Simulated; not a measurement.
# Angle-resolved view of the (001) face of hcp Y (4-atom slab), part 2 of 3

Wanted: the bands by layer, the work function or ionisation potential, and valence spectra of the (001) face of hcp Y (4-atom slab).

DFT, PBEsol, plane-wave PAW, scalar-relativistic; PAW set soft_1.

So far, work function, upper face (eV): step 3 (relaxing the atoms) 3.30.

### Step 4. Layer-resolved bands, DOS and potential

The main run: bands along the zone's path, each state's share in the top and middle regions, the DOS and the planar potential.

File input.yaml:

```yaml
crystal:
  lattice:
    - [3.6474, 0.0, 0.0]
    - [-1.8237, 3.1587410578, 0.0]
    - [0.0, 0.0, 24.5959]
  atoms:
    - { symbol: "Y", position: [0.3333333333, 0.6666666667, 0.668014191] }
    - { symbol: "Y", position: [0.6666666667, 0.3333333333, 0.558247513] }
    - { symbol: "Y", position: [0.3333333333, 0.6666666667, 0.441752487] }
    - { symbol: "Y", position: [0.6666666667, 0.3333333333, 0.331985809] }
kpoints:
  mp_grid: { grid: [12, 12, 1] }
scf:
  occupations: { method: fermi_dirac, width: 0.05 }
  n_extra_bands: 9
hamiltonian:
  xc: pbesol
  pseudopotentials: { kind: paw, paw: { folder: soft_1 }, xc_functional: pbe }
output:
  forces: true
  write_potential: true
  volumetric_format: []
  dos:
    projected: true
    de: 0.05
    e_range: [-30, 12]
    method: { smearing: { sigma: 0.15, scheme: gaussian } }
  eigenstates:
    kpoints:
      - [0.33333333, 0.33333333, 0.0]
      - [0.31666667, 0.31666667, 0.0]
      - [0.3, 0.3, 0.0]
      - [0.28333333, 0.28333333, 0.0]
      - [0.26666667, 0.26666667, 0.0]
      - [0.25, 0.25, 0.0]
      # [... 40 more points ...]
      - [0.36666667, 0.26666667, 0.0]
      - [0.35, 0.3, 0.0]
    e_range: [-8.0, 4.0]
    unfold:
      supercell_matrix: [[1, 0, 0], [0, 1, 0], [0, 0, 1]]
      layers:
        axis: 3
        edges: [0.169357, 0.386869, 0.445116, 0.554884, 0.613131, 0.830642]
```

Started as:

```console
$ dft run input.yaml --threads 4 --pin off --max-ram 14336MiB --backend cpu --events-out ev --progress --plain --runs-dir out
```

Numbers of over 12 decimals in the logs are rounded to 6 here.

The program printed:

```text
[...]
Crystal: 4 atoms, lattice volume = 283.374 Å³
Basis set: ecut = 420 eV, 5483 PW (Γ), exchange–correlation on 50×50×360 points (8 copies of the dense FFT grid, shifted against one another)
Bands: 31, of which v1, the nominal top of the filled ones, is band 22 counted from 1 (21 counted from 0)
Symmetry: 12 space group operations
[...]
k-points: 19 of 144
[...]
SCF iter   1: F=—  HF=-15181.228848 eV  |F-HF|=—  |Δ(HF+E_count)|=         —  Δρ=2.05e-2  dr2=2.64e1  ethr=3.10e-3  ⟨swp⟩=8.2  Hψ=2770  notcnv=0
[...]
SCF iter  13: F=-15178.808520 eV  HF=-15178.808520 eV  |F-HF|=2.86e-8  |Δ(HF+E_count)|=   2.27e-8  Δρ=7.19e-7  dr2=3.11e-8  ethr=2.27e-10  ⟨swp⟩=16.9  Hψ=4702  notcnv=0
SCF 1 converged in 13 iterations: F = -15178.808520 eV  dr2 = 3.11e-8
[...]
SCF converged after 13 iterations
Free energy (F): -15178.808520 eV
[...]
Internal energy: -15178.721268 eV  (E = F + TS)
E sigma→0 (E₀):  -15178.764894 eV
Entropy (-TS):   -0.087253 eV (-21.813 meV/atom)
Fermi energy:    2.649557 eV
[...]
--- Forces (eV/Å), atoms counted from 1 ---
  atom   1  Y      0.00000000    -0.00000000     0.02251020
  atom   2  Y      0.00000000     0.00000000    -0.10953234
  atom   3  Y      0.00000000    -0.00000000     0.10953234
  atom   4  Y      0.00000000     0.00000000    -0.02251020
  max |Σ_I F_I| component: 4.16e-17 eV/Å
--- Band table (eV; the first three rows and the last of 19) ---
  k-point 0: bands = [... 18 lower, -0.1606, 0.6299, 2.7998, 2.8109, 3.6111, 4.1266, 4.1340, 4.1340, ... 5 higher]
  k-point 1: bands = [... 18 lower, -0.0254, 0.7676, 2.8025, 2.8333, 3.4313, 3.9381, 4.0339, 4.0566, ... 5 higher]
  k-point 2: bands = [... 18 lower, 0.3470, 1.1398, 2.7411, 2.8524, 3.0429, 3.5485, 3.5736, 3.9114, ... 5 higher]
  k-point 18: bands = [... 18 lower, 2.0437, 2.1038, 2.2770, 2.5689, 2.5689, 3.1417, 3.1417, 3.1815, ... 5 higher]
```

Wall time 18 s (4 threads of Intel Xeon at 2.50GHz (Skylake/Cascade Lake), shared host); peak memory 0.7 GiB.

This step gave:

* zero of energy: Fermi level
* share of occupied states in no projected shell: 0.0064 of the occupied states in the window
* DOS at the Fermi level: 10.45 states/eV/cell
* work function, upper face: 3.300 eV
* work function, lower face: 3.300 eV

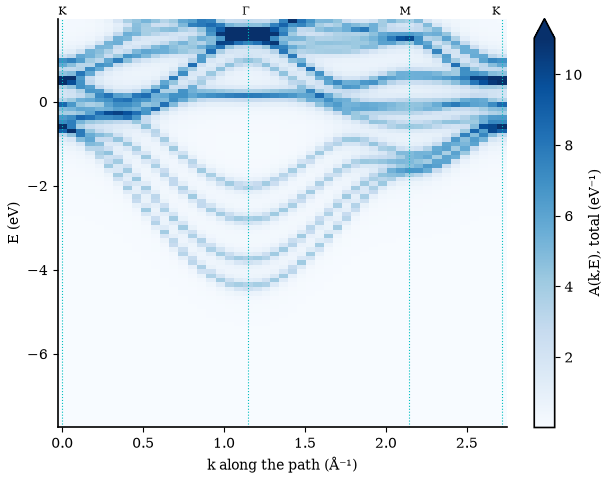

A(k,E), total over k along the path and E. Zero: Fermi level.

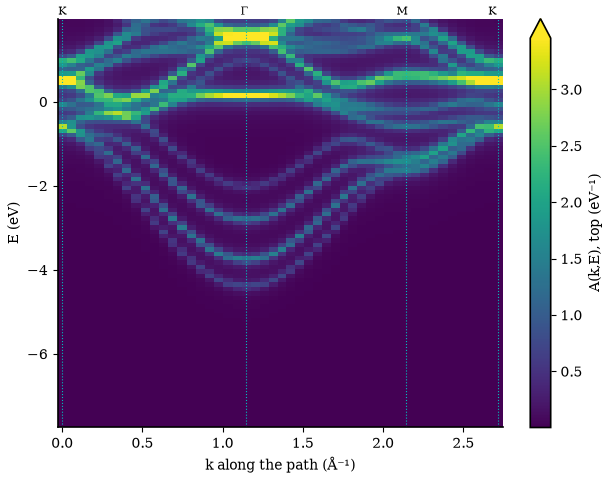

A(k,E), top over k along the path and E. Zero: Fermi level.

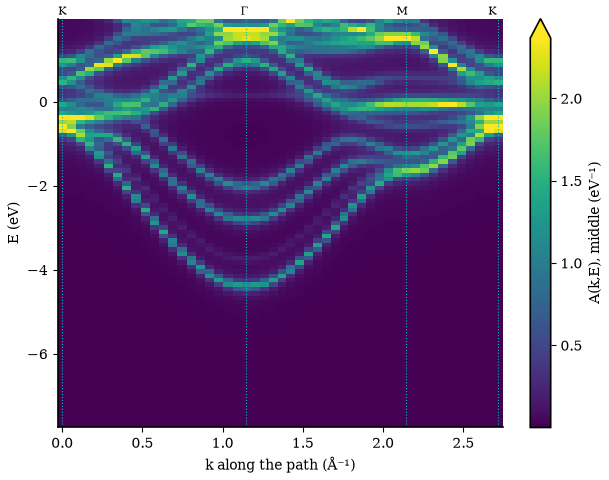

A(k,E), middle over k along the path and E. Zero: Fermi level.

Peaks of A(k,E) at the labelled points: for each region the eleven nearest the zero at most, each over 6 % of that point's highest, and the highest may be left out; weight and spread sum the levels within three half widths or 0.3 eV, so near peaks share levels. Peaks of the spectral function, the first 40 of 58 rows:

| point | weight on | E (eV) | A (1/eV) | weight near the peak | rms spread of levels (eV) |
| --- | --- | --- | --- | --- | --- |
| K | total | -0.6 | 13.44 | 5 | 0.103 |
| K | total | -0.38 | 6.543 | 7 | 0.234 |
| K | total | -0.08 | 8.935 | 3 | 0.138 |
| K | total | 0.52 | 14.89 | 4 | 0.027 |
| K | total | 0.94 | 8.636 | 2 | 0 |
| K | top | -0.6 | 3.091 | 0.998 | 0.066 |
| K | top | -0.08 | 1.624 | 0.392 | 0.09 |
| K | top | 0.52 | 6.159 | 1.676 | 0.027 |
| K | top | 0.94 | 2.702 | 0.614 | 0 |
| K | middle | -0.6 | 3.561 | 1.572 | 0.122 |
| K | middle | -0.38 | 2.999 | 1.862 | 0.194 |
| K | middle | -0.08 | 1.459 | 0.922 | 0.136 |
| K | middle | 0.5 | 1.8 | 0.434 | 0.015 |
| K | middle | 0.94 | 1.955 | 0.47 | 0 |
| Γ | total | -4.38 | 4.016 | 1 | 0 |
| Γ | total | -3.76 | 4.063 | 1 | 0 |
| Γ | total | -2.82 | 4.016 | 1 | 0 |
| Γ | total | -2.02 | 4.061 | 1 | 0 |
| Γ | total | 0.16 | 8.045 | 2 | 0.006 |
| Γ | total | 0.96 | 4.568 | 1 | 0 |
| Γ | total | 1.5 | 15.38 | 7 | 0.092 |
| Γ | total | 1.62 | 15.06 | 7 | 0.092 |
| Γ | top | -4.38 | 0.738 | 0.18 | 0 |
| Γ | top | -3.76 | 1.507 | 0.375 | 0 |
| Γ | top | -2.82 | 1.274 | 0.319 | 0 |
| Γ | top | -2.02 | 0.592 | 0.142 | 0 |
| Γ | top | 0.16 | 3.681 | 0.923 | 0.006 |
| Γ | top | 0.96 | 0.714 | 0.131 | 0 |
| Γ | top | 1.5 | 5.12 | 2.067 | 0.076 |
| Γ | top | 1.6 | 5.019 | 2.067 | 0.076 |
| Γ | middle | -4.38 | 1.333 | 0.337 | 0 |
| Γ | middle | -2.82 | 1.113 | 0.279 | 0 |
| Γ | middle | -2.02 | 1.133 | 0.28 | 0 |
| Γ | middle | 0.96 | 1.592 | 0.378 | 0 |
| Γ | middle | 1.48 | 2.32 | 1.262 | 0.104 |
| Γ | middle | 1.7 | 3.291 | 1.262 | 0.104 |
| M | total | -1.62 | 6.707 | 3 | 0.125 |
| M | total | -1.38 | 5.774 | 3 | 0.146 |
| M | total | -1.24 | 5.365 | 2 | 0.073 |
| M | total | -0.56 | 4.432 | 1 | 0 |

The DOS has structure finer than the step of the table below, so its rows give means over 2.5 eV, whole bins alone (the curve runs from -25.0 to 1.68 eV). Peaks (eV: height): total -22.93: 28.7, -22.32: 28.2, -0.03: 10.6, 1.27: 8.99; Y 4d -0.03: 9.13, 1.27: 7.88; Y 5s -3.33: 0.933, -2.83: 1.40, -2.23: 1.48, -1.52: 1.57; Y 5p* 0.47: 0.983, 1.38: 0.826; Y 4p -22.93: 28.4, -22.32: 27.9.

* holds the states left over by the projection beside any projected weight of its own. Table of DOS by E, zero at the Fermi level; means over each step; values in states/eV/cell:

| E (eV) | total | Y 4d | Y 5s | Y 5p* | Y 4p |
| --- | --- | --- | --- | --- | --- |
| -22.5 | 9.60 | 0.0751 | 0.0409 | 0 | 9.48 |
| -20.0 | 0 | 0 | 0 | 0 | 0 |
| -17.5 | 0 | 0 | 0 | 0 | 0 |
| -15.0 | 0 | 0 | 0 | 0 | 0 |
| -12.5 | 0 | 0 | 0 | 0 | 0 |
| -10.0 | 0 | 0 | 0 | 0 | 0 |
| -7.5 | 0 | 0 | 0 | 0 | 0 |
| -5.0 | 0.103 | 0.00125 | 0.100 | 0.00138 | 0 |
| -2.5 | 1.89 | 0.797 | 1.04 | 0.0522 | 0 |
| 0.0 | 6.20 | 5.29 | 0.478 | 0.427 | 0 |

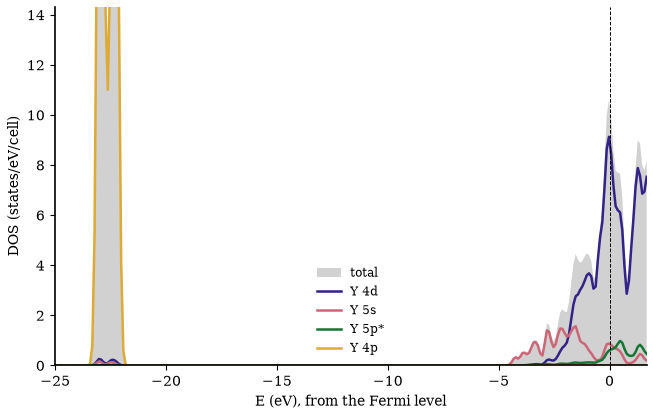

DOS, plotted against E. The peaks of deep states run off the scale.

Sums over each group's atoms; a table of it gives point samples, which can step over narrow peaks. The DOS of the group by E, zero at the Fermi level; 7 of 12 lines; values in states/eV:

| E (eV) | layer 1: Y 4d | other layers: Y 4d | layer 2: Y 4d | layer 3: Y 4d | layer 1: Y 5s | other layers: Y 5s | layer 2: Y 5s |
| --- | --- | --- | --- | --- | --- | --- | --- |
| -24 | 0 | 0 | 0 | 0 | 0 | 0 | 0 |
| -22 | 0.00396 | 0.00396 | 0.00608 | 0.00608 | 0.00153 | 0.00153 | 0.00183 |
| -20 | 0 | 0 | 0 | 0 | 0 | 0 | 0 |
| -18 | 0 | 0 | 0 | 0 | 0 | 0 | 0 |
| -16 | 0 | 0 | 0 | 0 | 0 | 0 | 0 |
| -14 | 0 | 0 | 0 | 0 | 0 | 0 | 0 |
| -12 | 0 | 0 | 0 | 0 | 0 | 0 | 0 |
| -10 | 0 | 0 | 0 | 0 | 0 | 0 | 0 |
| -8 | 0 | 0 | 0 | 0 | 0 | 0 | 0 |
| -6 | 0 | 0 | 0 | 0 | 0 | 0 | 0 |
| -4 | 0.00173 | 0.00173 | 8.6e-4 | 8.6e-4 | 0.0687 | 0.0687 | 0.137 |
| -2 | 0.167 | 0.167 | 0.247 | 0.247 | 0.323 | 0.323 | 0.306 |
| 0 | 2.41 | 2.41 | 1.92 | 1.92 | 0.294 | 0.294 | 0.122 |

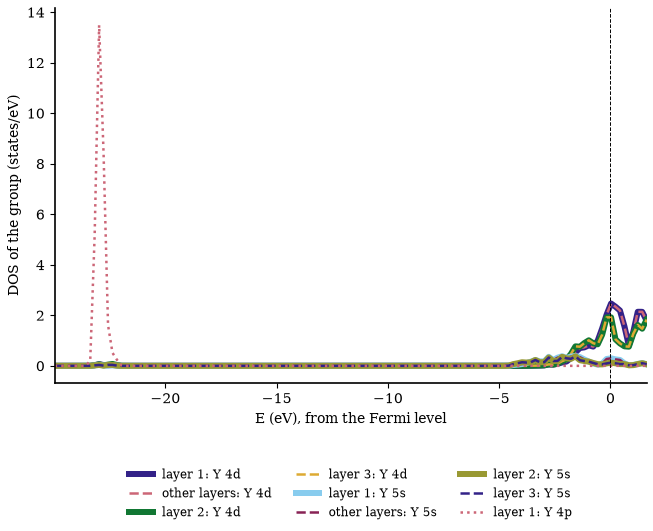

DOS of the group against E.

Simulated valence spectra by photon energy, shown to 13 eV, since a deeper line would dwarf them at some energies; the 100 % can be that line's tail at the edge; this run's widths, added to any smearing of the DOS itself: Gaussian 0.15 eV, Lorentzian 0.2 eV plus 0.08 an eV of depth. Intensity against binding energy, zero at the Fermi level; values in % of the maximum within 13 eV:

| binding energy (eV) | 21.2 eV | 150 eV | 900 eV | 1486.7 eV | 5950 eV |
| --- | --- | --- | --- | --- | --- |
| 0 | 68.5 | 68.7 | 69.0 | 69.3 | 71.0 |
| 2 | 17.8 | 21.3 | 23.8 | 28.0 | 72.0 |
| 4 | 0.961 | 2.62 | 3.85 | 5.76 | 23.7 |
| 6 | 0.252 | 0.924 | 1.85 | 2.76 | 8.11 |
| 8 | 0.124 | 0.933 | 2.10 | 3.22 | 9.40 |
| 10 | 0.0745 | 1.14 | 2.70 | 4.18 | 12.2 |
| 12 | - | 1.54 | 3.73 | 5.81 | 17.1 |

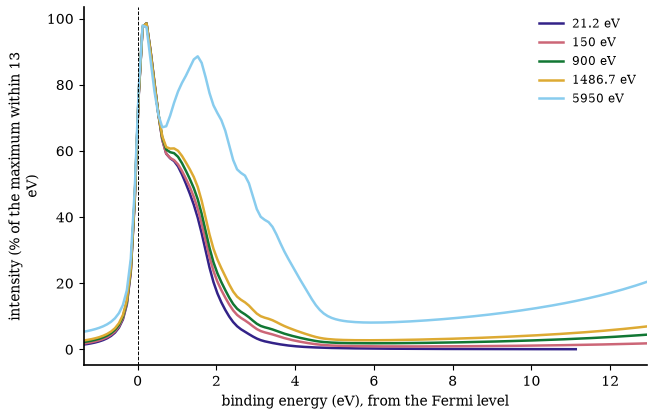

Intensity, plotted against binding energy.

Maxima picked by a test of local sharpness, so broad peaks and shoulders can be missing; peaks within 0.45 eV of a curve's cut are left out. Valence peaks, by row:

| photon energy (eV) | binding energy (eV) | height (% of the maximum within 13 eV) | main shell | its share (%) |
| --- | --- | --- | --- | --- |
| 21.2 | 0.2 | 100 | Y 4d | 99.8 |
| 150 | 22.75 | 152.7 | Y 4p | 99.34 |
| 150 | 0.2 | 100 | Y 4d | 97.35 |
| 900 | 22.65 | 373.2 | Y 4p | 99.71 |
| 900 | 0.2 | 100 | Y 4d | 96.01 |
| 1487 | 22.65 | 583 | Y 4p | 99.8 |
| 1487 | 0.15 | 100 | Y 4d | 93.27 |
| 5950 | 22.65 | 1717 | Y 4p | 99.88 |
| 5950 | 1.5 | 88.69 | Y 5s | 62.29 |
| 5950 | 0.15 | 100 | Y 4d | 67.77 |

The planar mean, electrostatic potential oscillates, so the rows of the table below give means over windows of 2.5 Å about each position, cut where the curve ends. Its maxima inside the range that stand out by 2 % of the span (Å: eV): 9.6: 0.442, 12.3: 0.826, 15.0: 0.442. Its minima: 8.2: -13.1, 10.9: -12.6, 13.7: -12.6, 16.4: -13.1.

From the Fermi level. Planar mean, electrostatic potential against z; means over each step:

| z (Å) | planar mean, electrostatic potential (eV) |
| --- | --- |
| 0.0 | 3.30 |
| 2.5 | 3.30 |
| 5.0 | 3.12 |
| 7.5 | -5.71 |
| 10.0 | -5.56 |
| 12.5 | -4.52 |
| 15.0 | -5.31 |
| 17.5 | -3.63 |
| 20.0 | 3.22 |
| 22.5 | 3.30 |

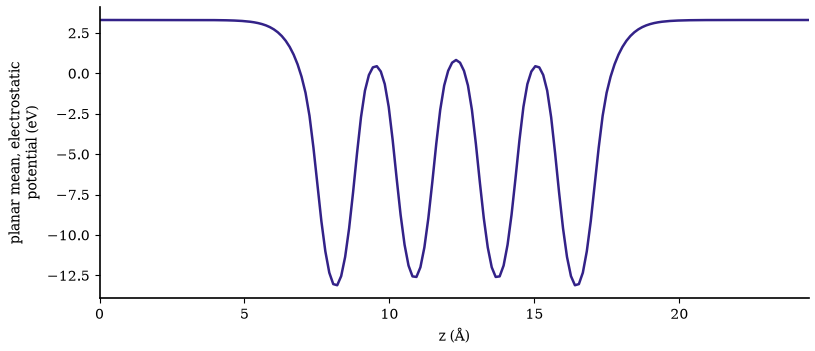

Planar mean, electrostatic potential against z.

Shapes are the site's partial DOS without matrix elements, which overweights lines from ligand s bands. Intensity, Y L-beta2 against emission energy less the core level's binding energy, zero at the Fermi level; read off at these points:

| emission energy less the core level's binding energy (eV) | intensity, Y L-beta2 (% of the unpolarised maximum) |
| --- | --- |
| -25.0 | 0.721 |
| -24.0 | 1.17 |
| -23.0 | 1.64 |
| -22.0 | 1.54 |
| -21.0 | 1.05 |
| -20.0 | 0.710 |
| -19.0 | 0.553 |
| -18.0 | 0.488 |
| -17.0 | 0.472 |
| -16.0 | 0.485 |
| -15.0 | 0.520 |
| -14.0 | 0.576 |
| -13.0 | 0.654 |
| -12.0 | 0.761 |
| -11.0 | 0.906 |
| -10.0 | 1.10 |
| -9.0 | 1.39 |
| -8.0 | 1.80 |
| -7.0 | 2.44 |
| -6.0 | 3.52 |
| -5.0 | 5.57 |
| -4.0 | 10.2 |
| -3.0 | 22.5 |
| -2.0 | 53.5 |
| -1.0 | 93.7 |
| -0.6 | 99.9 |
| 0.0 | 83.6 |
| 1.0 | 31.5 |

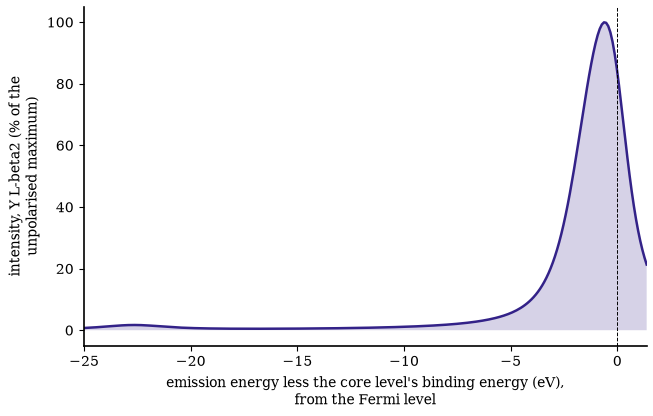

Intensity, Y L-beta2, plotted against emission energy less the core level's binding energy.

The spectra weight each projected shell by its atomic cross section (Dirac–Hartree–Slater) and angular factor, for unpolarised light with the analyser at 54.7° from the beam. Broadening, on top of any smearing of the DOS itself: a Gaussian of 0.15 eV and a Lorentzian of 0.2 eV plus 0.08 times the binding energy (full widths), Fermi edge at 20 K. Each atom is damped by exp[−depth/(λ cos θ)], θ = 60° from the normal, λ from the universal curve. Curves are cut 10 eV under the photon energy, above any shell that the free atom's threshold puts out of reach, or at the lower edge of the window: 11.2 eV at 21.2 eV, 25.1 eV at 150 eV, 25.1 eV at 900 eV, 25.1 eV at 1486.7 eV and 25.1 eV at 5950 eV. A star in tables and legends marks shells that hold the states left over by the projection (0.6 % of the filled ones), a stand-in for orbitals that the files don't project on. Dipole terms alone, which is rough above 3 keV; no background, satellites or final-state effects.

Share of each shell in the spectrum's area (%), by photon energy:

| shell | 21.2 eV | 150 eV | 900 eV | 1486.7 eV | 5950 eV |
| --- | --- | --- | --- | --- | --- |
| Y 5s | 0.4 | 2.0 | 1.2 | 1.4 | 2.9 |
| Y 4p | 0.0 | 76.6 | 88.7 | 92.0 | 95.4 |
| Y 4d | 99.5 | 21.3 | 10.0 | 6.5 | 1.7 |

Regions along c: top from 15.1 to 20.4 Å, middle from 10.9 to 13.6 Å. The middle region lies between layers and holds no atom.

States with weight above 0.08 nearest the zero at K of the zone, within the window kept, -4.4 to 2.0 eV (levels that the program groups as degenerate share a row):

| E (eV) | weight, total | weight, top | weight, middle |
| --- | --- | --- | --- |
| -0.68 | 1.00 | 0.23 | 0.20 |
| -0.61 | 2.00 | 0.44 | 0.66 |
| -0.55 | 1.00 | 0.28 | 0.08 |
| -0.37 | 1.00 | 0.04 | 0.63 |
| -0.08 | 2.00 | 0.35 | 0.29 |
| 0.49 | 2.00 | 0.72 | 0.40 |
| 0.53 | 1.00 | 0.48 | 0.01 |
| 0.55 | 1.00 | 0.47 | 0.03 |
| 0.94 | 2.00 | 0.61 | 0.47 |

States with weight above 0.08 nearest the zero at Γ of the zone, within the window kept, -4.4 to 2.0 eV (levels that the program groups as degenerate share a row):

| E (eV) | weight, total | weight, top | weight, middle |
| --- | --- | --- | --- |
| -3.75 | 1.00 | 0.38 | 0.04 |
| -2.81 | 1.00 | 0.32 | 0.28 |
| -2.02 | 1.00 | 0.14 | 0.28 |
| 0.15 | 1.00 | 0.46 | 0.02 |
| 0.16 | 1.00 | 0.46 | 0.02 |
| 0.96 | 1.00 | 0.13 | 0.38 |
| 1.48 | 1.00 | 0.25 | 0.24 |
| 1.48 | 2.00 | 0.75 | 0.22 |
| 1.61 | 2.00 | 0.87 | 0.08 |
| 1.70 | 2.00 | 0.20 | 0.72 |

States with weight above 0.08 nearest the zero at M of the zone, within the window kept, -4.4 to 2.0 eV (levels that the program groups as degenerate share a row):

| E (eV) | weight, total | weight, top | weight, middle |
| --- | --- | --- | --- |
| -1.38 | 1.00 | 0.41 | 0.03 |
| -1.24 | 1.00 | 0.17 | 0.29 |
| -0.57 | 1.00 | 0.32 | 0.12 |
| -0.21 | 1.00 | 0.25 | 0.14 |
| -0.03 | 1.00 | 0.06 | 0.59 |
| 0.55 | 1.00 | 0.42 | 0.08 |
| 0.68 | 1.00 | 0.45 | 0.02 |
| 1.48 | 1.00 | 0.29 | 0.18 |
| 1.51 | 1.00 | 0.23 | 0.37 |
| 1.58 | 1.00 | 0.18 | 0.32 |

The largest force component on a free atom is 0.023 eV/Å, so the atoms are at rest for these settings too. At the Fermi level the DOS is 10.45 states/eV a cell, and on the broadened curves Y 4d holds 86 % of the total there.

(Part 2 of 3 ends here.)

[Logs are printed without paths, hosts, clocks, repeated set-up lines and the standing remarks that a program may print on its own settings, such as how far it seeks lower states.]

[Hosts, paths, dates, database ids (printed as entryN), source tags and the programs' standing remarks are cut or masked in the printed files.]

[Maps of the electrostatic potential energy from the program leave out the sawtooth potential of an applied field or a dipole correction, so their vacuum need not be flat; work functions include it.]
